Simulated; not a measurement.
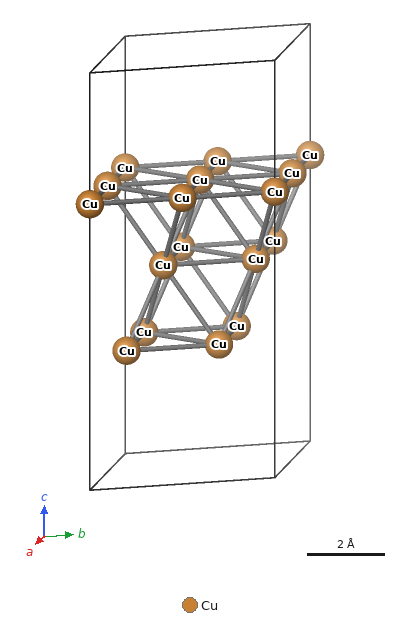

Fig. 1: The input geometry (ball-and-stick view of the cell of the calculation, with the vacuum cut short, seen slightly off an axis). Near neighbours in the crystal (not all of them lie inside the picture): Cu has 9 Cu at 2.54 to 2.57 Å; Cu has 12 Cu at 2.54 to 2.57 Å.

**Single-point calculation, with input and output: Cu (part 1 of 2)**

System: Cu (slab, 12 atoms in the cell).
Method: DFT, PBE, plane waves, PAW, no spin polarisation.

The structure derives from an entry of the Crystallography Open Database.

### Input
```yaml
crystal:
  lattice:
    - [5.1332392722, 0.0, 0.0]
    - [-2.5666196361, 4.4455156134, 0.0]
    - [0.0, 0.0, 19.6236279128]
  atoms:
    - { symbol: Cu, position: [0.3333333333, 0.1666666667, 0.2038359073] }
    - { symbol: Cu, position: [0.3333333333, 0.6666666667, 0.2038359073] }
    - { symbol: Cu, position: [0.8333333333, 0.1666666667, 0.2038359073] }
    - { symbol: Cu, position: [0.8333333333, 0.6666666667, 0.2038359073] }
    - { symbol: Cu, position: [0.1666666667, 0.3333333333, 0.3089002473] }
    - { symbol: Cu, position: [0.1666666667, 0.8333333333, 0.3089002473] }
    - { symbol: Cu, position: [0.6666666667, 0.3333333333, 0.3089002473] }
    - { symbol: Cu, position: [0.6666666667, 0.8333333333, 0.3089002473] }
    - { symbol: Cu, position: [0.0, 0.0, 0.4139717665] }
    - { symbol: Cu, position: [0.0, 0.5, 0.4139717665] }
    - { symbol: Cu, position: [0.5, 0.0, 0.4139717665] }
    - { symbol: Cu, position: [0.5, 0.5, 0.4139717665] }
basis:
  ecutwfc: 420
kpoints:
  mp_grid: { grid: [6, 6, 1] }
hamiltonian:
  xc: pbe
scf:
  occupations: { method: gaussian, width: 0.1 }
  mixing: { preconditioner: kerker }
output:
  forces: true
  eigenvalues: true
efield:
  axis: 3
  dipole_correction: true
  ramp_width: 0.04
```

Launch command:
```bash
dft run input.yaml --threads 4 --pin off --max-ram 12288MiB --backend cpu --events-out ev --progress --plain --runs-dir out
```

### Log
```
Engine: dft, aarch64-unknown-linux-gnu
Pseudopotentials: kind: paw
Pseudopotential: Cu, paw, valence charge 19, recommended cutoff 420 eV (normal), Cu.paw
Functional definition: PBE
  parameter kappa = 0.804
  parameter beta = 0.06672455060314922
  exchange = pbe_x(kappa = kappa, mu = beta*pi^2/3)
  correlation = pbe_c(beta = beta)
Crystal: 12 atoms, lattice volume = 447.809 Å³
Basis set: ecut = 420 eV, 8735 PW (Γ), exchange–correlation on 72×72×270 points (8 copies of the dense FFT grid, shifted against one another)
Bands: 137, of which v1, the nominal top of the filled ones, is band 114 counted from 1 (113 counted from 0)
Symmetry: 24 space group operations
Space group: P3m1 (ITA 156), of the structure as read, at distance tolerance 7.7e-5 Å
k-points: 7 of 36 (time reversal used)
Non-local potential: Cu, projectors of the file, l = 0: 3, l = 1: 2, l = 2: 3, l = 3: 1
PAW form: soft (Blöchl's): semilocal exchange-correlation on the pseudo side does not see the compensation charge
PAW one-centre angular grid: Cu, 590 points (default); XC on 64 Gauss nodes
Initial density: superposition of atomic densities (neutral atoms: chi_scale 0, normalization atom), corrected by the library's trained network
Initial wavefunctions: pseudopotential atomic-orbital guess
Functional: x = pbe(κ = 0.804, μ = 0.2195149727645171), c = pbe(β = 0.06672455060314922)
SCF iter   1: F=—  HF=-79498.160588 eV  |F-HF|=—  |Δ(HF+E_count)|=         —  Δρ=1.68e-3  dr2=3.36e-2  ethr=1.77e-3  p=0.000 e·Å  D=2.17e-5 V/Å  ΔV_dip=-0.00 eV  dr2_dipole=1.69e-8  V_vac-E_F(+/−)=4.83/4.83 eV  ⟨swp⟩=7.0  Hψ=3876  notcnv=0  defer=44
efield: sawtooth ramp at fractional position 0.7889 (placed from the atoms, in the widest stretch of the axis that holds none; the zero of the levels goes with the place), width 0.0400; the density the first Hamiltonian is built on has a dipole p = 0.000 e·Å; the dipole correction subtracts the counter field D = 2.17e-5 V/Å, which shifts the + side's vacuum level by -0.00 eV against the − side's; the planar-averaged density in the ramp window peaks in size at 7.5e-5 e/Å³
SCF iter   2: F=—  HF=-79498.177467 eV  |F-HF|=—  |Δ(HF+E_count)|=   1.69e-2  Δρ=1.30e-3  dr2=1.22e-2  ethr=1.47e-5  p=0.000 e·Å  D=2.28e-5 V/Å  ΔV_dip=-0.00 eV  dr2_dipole=9.53e-8  V_vac-E_F(+/−)=4.83/4.83 eV  ⟨swp⟩=2.9  Hψ=2081  notcnv=0  defer=51  κ⁻¹=1.0e0(r=1)
SCF iter   3: F=—  HF=-79498.177042 eV  |F-HF|=—  |Δ(HF+E_count)|=   4.24e-4  Δρ=1.38e-3  dr2=5.55e-3  ethr=5.36e-6  p=0.000 e·Å  D=2.42e-5 V/Å  ΔV_dip=-0.00 eV  dr2_dipole=3.49e-8  V_vac-E_F(+/−)=4.85/4.85 eV  ⟨swp⟩=2.0  Hψ=1301  notcnv=0  defer=51  κ⁻¹=4.6e-1(r=2)
SCF iter   4: F=—  HF=-79498.175989 eV  |F-HF|=—  |Δ(HF+E_count)|=   1.05e-3  Δρ=2.65e-4  dr2=6.14e-4  ethr=2.43e-6  p=0.000 e·Å  D=2.47e-5 V/Å  ΔV_dip=-0.00 eV  dr2_dipole=3.58e-8  V_vac-E_F(+/−)=4.84/4.84 eV  ⟨swp⟩=2.0  Hψ=1293  notcnv=0  defer=51  κ⁻¹=1.3e-2(r=3)
SCF iter   5: F=—  HF=-79498.176116 eV  |F-HF|=—  |Δ(HF+E_count)|=   1.26e-4  Δρ=2.87e-4  dr2=6.61e-4  ethr=2.69e-7  p=0.000 e·Å  D=2.52e-5 V/Å  ΔV_dip=-0.00 eV  dr2_dipole=3.87e-9  V_vac-E_F(+/−)=4.84/4.84 eV  ⟨swp⟩=2.4  Hψ=1360  notcnv=0  defer=51  κ⁻¹=8.8e-3(r=4)
SCF iter   6: F=—  HF=-79498.176121 eV  |F-HF|=—  |Δ(HF+E_count)|=   5.41e-6  Δρ=2.59e-4  dr2=7.27e-4  ethr=2.69e-7  p=0.000 e·Å  D=2.56e-5 V/Å  ΔV_dip=-0.00 eV  dr2_dipole=5.57e-9  V_vac-E_F(+/−)=4.83/4.84 eV  ⟨swp⟩=2.0  Hψ=1238  notcnv=0  defer=51  κ⁻¹=5.5e-4(r=5)
SCF iter   7: F=—  HF=-79498.176075 eV  |F-HF|=—  |Δ(HF+E_count)|=   4.63e-5  Δρ=7.25e-5  dr2=4.16e-4  ethr=2.69e-7  p=0.000 e·Å  D=2.59e-5 V/Å  ΔV_dip=-0.00 eV  dr2_dipole=6.03e-9  V_vac-E_F(+/−)=4.83/4.83 eV  ⟨swp⟩=1.6  Hψ=860  notcnv=0  defer=51  κ⁻¹=2.5e-5(r=6)
SCF iter   8: F=—  HF=-79498.176088 eV  |F-HF|=—  |Δ(HF+E_count)|=   1.38e-5  Δρ=3.96e-4  dr2=6.47e-4  ethr=1.82e-7  p=0.000 e·Å  D=2.64e-5 V/Å  ΔV_dip=-0.00 eV  dr2_dipole=2.88e-7  V_vac-E_F(+/−)=4.82/4.82 eV  ⟨swp⟩=2.4  Hψ=1307  notcnv=0  defer=51  κ⁻¹=5.1e-6(r=7)
SCF iter   9: F=—  HF=-79498.175957 eV  |F-HF|=—  |Δ(HF+E_count)|=   1.32e-4  Δρ=1.04e-4  dr2=2.18e-4  ethr=1.82e-7  p=0.000 e·Å  D=2.56e-5 V/Å  ΔV_dip=-0.00 eV  dr2_dipole=2.92e-6  V_vac-E_F(+/−)=4.81/4.81 eV  ⟨swp⟩=2.0  Hψ=1267  notcnv=0  defer=51  κ⁻¹=3.0e-6(r=8)
SCF iter  10: F=—  HF=-79498.175788 eV  |F-HF|=—  |Δ(HF+E_count)|=   1.69e-4  Δρ=7.07e-4  dr2=1.59e-3  ethr=9.54e-8  p=0.000 e·Å  D=2.38e-5 V/Å  ΔV_dip=-0.00 eV  dr2_dipole=9.08e-8  V_vac-E_F(+/−)=4.80/4.80 eV  ⟨swp⟩=2.7  Hψ=1762  notcnv=0  defer=51  κ⁻¹=5.5e-7(r=8)
SCF iter  11: F=—  HF=-79498.175872 eV  |F-HF|=—  |Δ(HF+E_count)|=   8.41e-5  Δρ=5.82e-4  dr2=1.21e-3  ethr=9.54e-8  p=0.000 e·Å  D=2.19e-5 V/Å  ΔV_dip=-0.00 eV  dr2_dipole=2.29e-8  V_vac-E_F(+/−)=4.79/4.79 eV  ⟨swp⟩=2.0  Hψ=1287  notcnv=0  defer=51  κ⁻¹=1.3e-4(r=8)
SCF iter  12: F=—  HF=-79498.175837 eV  |F-HF|=—  |Δ(HF+E_count)|=   3.54e-5  Δρ=2.96e-4  dr2=3.19e-4  ethr=9.54e-8  p=0.000 e·Å  D=1.98e-5 V/Å  ΔV_dip=-0.00 eV  dr2_dipole=1.47e-8  V_vac-E_F(+/−)=4.78/4.78 eV  ⟨swp⟩=2.4  Hψ=1655  notcnv=0  defer=51  κ⁻¹=1.2e-4(r=8)
SCF iter  13: F=—  HF=-79498.175503 eV  |F-HF|=—  |Δ(HF+E_count)|=   3.34e-4  Δρ=4.00e-4  dr2=5.42e-4  ethr=9.54e-8  p=0.000 e·Å  D=1.39e-5 V/Å  ΔV_dip=-0.00 eV  dr2_dipole=5.84e-8  V_vac-E_F(+/−)=4.76/4.76 eV  ⟨swp⟩=3.0  Hψ=1397  notcnv=0  defer=51  κ⁻¹=7.8e-4(r=8)
SCF iter  14: F=—  HF=-79498.175396 eV  |F-HF|=—  |Δ(HF+E_count)|=   1.07e-4  Δρ=7.56e-5  dr2=4.59e-5  ethr=9.54e-8  p=0.000 e·Å  D=1.28e-5 V/Å  ΔV_dip=-0.00 eV  dr2_dipole=9.89e-13  V_vac-E_F(+/−)=4.76/4.76 eV  ⟨swp⟩=2.0  Hψ=1295  notcnv=0  defer=51  κ⁻¹=3.2e-4(r=8)
SCF iter  15: F=—  HF=-79498.175539 eV  |F-HF|=—  |Δ(HF+E_count)|=   1.43e-4  Δρ=1.01e-4  dr2=4.96e-5  ethr=2.01e-8  p=0.000 e·Å  D=9.98e-6 V/Å  ΔV_dip=-0.00 eV  dr2_dipole=3.21e-10  V_vac-E_F(+/−)=4.75/4.75 eV  ⟨swp⟩=2.7  Hψ=1456  notcnv=0  defer=55  κ⁻¹=9.0e-5(r=8)
SCF iter  16: F=—  HF=-79498.175568 eV  |F-HF|=—  |Δ(HF+E_count)|=   2.90e-5  Δρ=6.63e-5  dr2=2.95e-5  ethr=2.01e-8  p=0.000 e·Å  D=9.56e-6 V/Å  ΔV_dip=-0.00 eV  dr2_dipole=5.63e-10  V_vac-E_F(+/−)=4.75/4.75 eV  ⟨swp⟩=1.7  Hψ=860  notcnv=0  defer=55  κ⁻¹=3.4e-5(r=8)
SCF iter  17: F=—  HF=-79498.176011 eV  |F-HF|=—  |Δ(HF+E_count)|=   4.42e-4  Δρ=4.74e-5  dr2=1.28e-5  ethr=1.30e-8  p=0.000 e·Å  D=4.46e-6 V/Å  ΔV_dip=-0.00 eV  dr2_dipole=2.10e-9  V_vac-E_F(+/−)=4.74/4.74 eV  ⟨swp⟩=3.4  Hψ=1473  notcnv=0  defer=55  κ⁻¹=4.0e-5(r=8)
SCF iter  18: F=—  HF=-79498.176058 eV  |F-HF|=—  |Δ(HF+E_count)|=   4.74e-5  Δρ=7.32e-5  dr2=1.97e-5  ethr=5.60e-9  p=0.000 e·Å  D=3.18e-6 V/Å  ΔV_dip=-0.00 eV  dr2_dipole=2.40e-9  V_vac-E_F(+/−)=4.74/4.74 eV  ⟨swp⟩=2.7  Hψ=1295  notcnv=0  defer=55  κ⁻¹=5.0e-5(r=8)
SCF iter  19: F=—  HF=-79498.176212 eV  |F-HF|=—  |Δ(HF+E_count)|=   1.54e-4  Δρ=3.92e-5  dr2=8.14e-6  ethr=5.60e-9  p=-0.000 e·Å  D=-4.67e-6 V/Å  ΔV_dip=0.00 eV  dr2_dipole=1.76e-9  V_vac-E_F(+/−)=4.74/4.74 eV  ⟨swp⟩=3.1  Hψ=1484  notcnv=0  defer=58  κ⁻¹=2.5e-5(r=8)
SCF iter  20: F=—  HF=-79498.176276 eV  |F-HF|=—  |Δ(HF+E_count)|=   6.40e-5  Δρ=4.01e-5  dr2=4.52e-6  ethr=3.57e-9  p=-0.000 e·Å  D=-1.07e-5 V/Å  ΔV_dip=0.00 eV  dr2_dipole=8.12e-8  V_vac-E_F(+/−)=4.74/4.74 eV  ⟨swp⟩=2.7  Hψ=1318  notcnv=0  defer=67  κ⁻¹=1.9e-4(r=8)
SCF iter  21: F=—  HF=-79498.176282 eV  |F-HF|=—  |Δ(HF+E_count)|=   5.56e-6  Δρ=3.06e-5  dr2=3.05e-6  ethr=1.98e-9  p=-0.000 e·Å  D=-1.11e-5 V/Å  ΔV_dip=0.00 eV  dr2_dipole=6.73e-10  V_vac-E_F(+/−)=4.73/4.73 eV  ⟨swp⟩=1.3  Hψ=883  notcnv=0  defer=74  κ⁻¹=6.7e-5(r=8)
SCF iter  22: F=—  HF=-79498.176306 eV  |F-HF|=—  |Δ(HF+E_count)|=   2.46e-5  Δρ=1.76e-5  dr2=1.54e-6  ethr=1.34e-9  p=-0.000 e·Å  D=-1.26e-5 V/Å  ΔV_dip=0.00 eV  dr2_dipole=7.36e-9  V_vac-E_F(+/−)=4.73/4.73 eV  ⟨swp⟩=2.7  Hψ=1290  notcnv=0  defer=74  κ⁻¹=4.3e-4(r=8)
SCF iter  23: F=—  HF=-79498.176341 eV  |F-HF|=—  |Δ(HF+E_count)|=   3.46e-5  Δρ=3.60e-5  dr2=4.11e-6  ethr=6.76e-10  p=-0.000 e·Å  D=-1.48e-5 V/Å  ΔV_dip=0.00 eV  dr2_dipole=2.27e-8  V_vac-E_F(+/−)=4.74/4.74 eV  ⟨swp⟩=2.9  Hψ=1359  notcnv=0  defer=74  κ⁻¹=4.2e-4(r=8)
SCF iter  24: F=—  HF=-79498.176350 eV  |F-HF|=—  |Δ(HF+E_count)|=   8.90e-6  Δρ=1.21e-5  dr2=4.30e-7  ethr=6.76e-10  p=-0.000 e·Å  D=-1.49e-5 V/Å  ΔV_dip=0.00 eV  dr2_dipole=3.53e-9  V_vac-E_F(+/−)=4.74/4.74 eV  ⟨swp⟩=2.7  Hψ=1291  notcnv=0  defer=74  κ⁻¹=4.9e-4(r=8)
SCF iter  25: F=—  HF=-79498.176354 eV  |F-HF|=—  |Δ(HF+E_count)|=   4.45e-6  Δρ=6.72e-6  dr2=1.48e-7  ethr=1.89e-10  p=-0.000 e·Å  D=-1.44e-5 V/Å  ΔV_dip=0.00 eV  dr2_dipole=5.59e-9  V_vac-E_F(+/−)=4.74/4.73 eV  ⟨swp⟩=2.9  Hψ=1337  notcnv=0  defer=74  κ⁻¹=1.1e-4(r=8)
SCF iter  26: F=—  HF=-79498.176359 eV  |F-HF|=—  |Δ(HF+E_count)|=   5.00e-6  Δρ=5.97e-6  dr2=1.02e-7  ethr=4.39e-11  p=-0.000 e·Å  D=-1.33e-5 V/Å  ΔV_dip=0.00 eV  dr2_dipole=2.10e-9  V_vac-E_F(+/−)=4.74/4.73 eV  ⟨swp⟩=15.6  Hψ=5271  notcnv=0  κ⁻¹=8.8e-5(r=8)
iter 27 met the thresholds in force, and the SCF goes on: an eigenvalue changes by 15.50 meV, over its tolerance of 10.00 meV (output.eigenvalues, Limitations)
SCF iter  27: F=-79498.176361 eV  HF=-79498.176360 eV  |F-HF|=6.06e-7  |Δ(HF+E_count)|=   9.58e-7  Δρ=1.20e-6  dr2=8.23e-9  ethr=4.39e-11  p=-0.000 e·Å  D=-1.25e-5 V/Å  ΔV_dip=0.00 eV  dr2_dipole=9.68e-10  V_vac-E_F(+/−)=4.74/4.73 eV  ⟨swp⟩=10.0  Hψ=3895  notcnv=0  κ⁻¹=9.3e-5(r=8)
iter 28 met the thresholds in force, and the SCF goes on: an eigenvalue changes by 18.95 meV, over its tolerance of 10.00 meV (output.eigenvalues, Limitations)
SCF iter  28: F=-79498.176361 eV  HF=-79498.176361 eV  |F-HF|=2.65e-7  |Δ(HF+E_count)|=   3.46e-7  Δρ=1.55e-6  dr2=8.18e-9  ethr=3.61e-12  p=-0.000 e·Å  D=-1.15e-5 V/Å  ΔV_dip=0.00 eV  dr2_dipole=1.18e-9  V_vac-E_F(+/−)=4.74/4.73 eV  ⟨swp⟩=6.9  Hψ=3674  notcnv=0
Mixer restart at iter 28: flushing history
SCF iter  29: F=-79498.176360 eV  HF=-79498.176361 eV  |F-HF|=6.85e-7  |Δ(HF+E_count)|=   3.23e-7  Δρ=8.59e-6  dr2=5.66e-7  ethr=3.59e-12  p=0.000 e·Å  D=1.95e-5 V/Å  ΔV_dip=-0.00 eV  dr2_dipole=9.27e-8  V_vac-E_F(+/−)=4.73/4.74 eV  ⟨swp⟩=3.1  Hψ=2110  notcnv=0  κ⁻¹=1.0e0(r=1)
SCF iter  30: F=-79498.176361 eV  HF=-79498.176361 eV  |F-HF|=4.60e-7  |Δ(HF+E_count)|=   3.09e-8  Δρ=3.38e-6  dr2=3.35e-7  ethr=3.59e-12  p=-0.000 e·Å  D=-3.93e-6 V/Å  ΔV_dip=0.00 eV  dr2_dipole=1.26e-7  V_vac-E_F(+/−)=4.74/4.74 eV  ⟨swp⟩=2.9  Hψ=1844  notcnv=0  κ⁻¹=4.7e-2(r=2)
SCF iter  31: F=-79498.176361 eV  HF=-79498.176361 eV  |F-HF|=4.57e-8  |Δ(HF+E_count)|=   1.51e-8  Δρ=1.82e-6  dr2=4.21e-8  ethr=3.59e-12  p=0.000 e·Å  D=1.00e-5 V/Å  ΔV_dip=-0.00 eV  dr2_dipole=3.99e-9  V_vac-E_F(+/−)=4.73/4.74 eV  ⟨swp⟩=7.1  Hψ=3588  notcnv=0
SCF 1 converged in 31 iterations: F = -79498.176361 eV  dr2 = 4.21e-8
  greatest PAW one-centre occupation: 1.000 electrons in one spin orbital (limit 2), on the Cu atom at site 11 (counted from 0), in its partial waves of l = 0
```

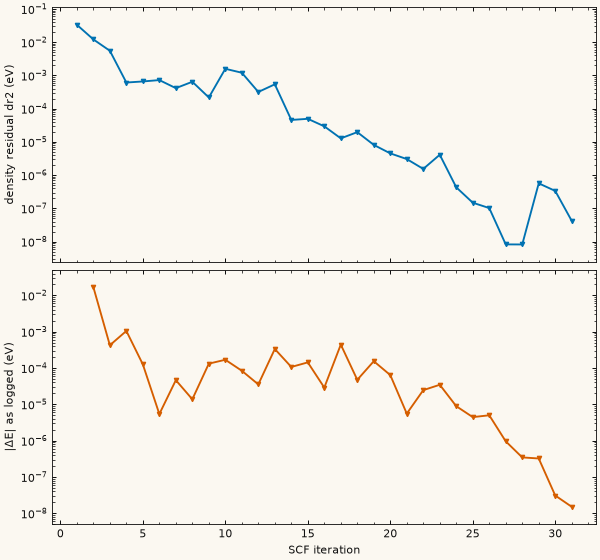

Fig. 2: Convergence of the self-consistent field: density residual dr2 and size of the energy change against the SCF iteration. The residual falls unevenly and jumps up by a factor of two or more 3 times on the way down.

Timing: the run behind this (12 atoms in its input) took 26 s of wall time on 4 threads of Arm Neoverse V2, with a peak memory of 1.4 GiB. The host was shared, and the program was a development build.
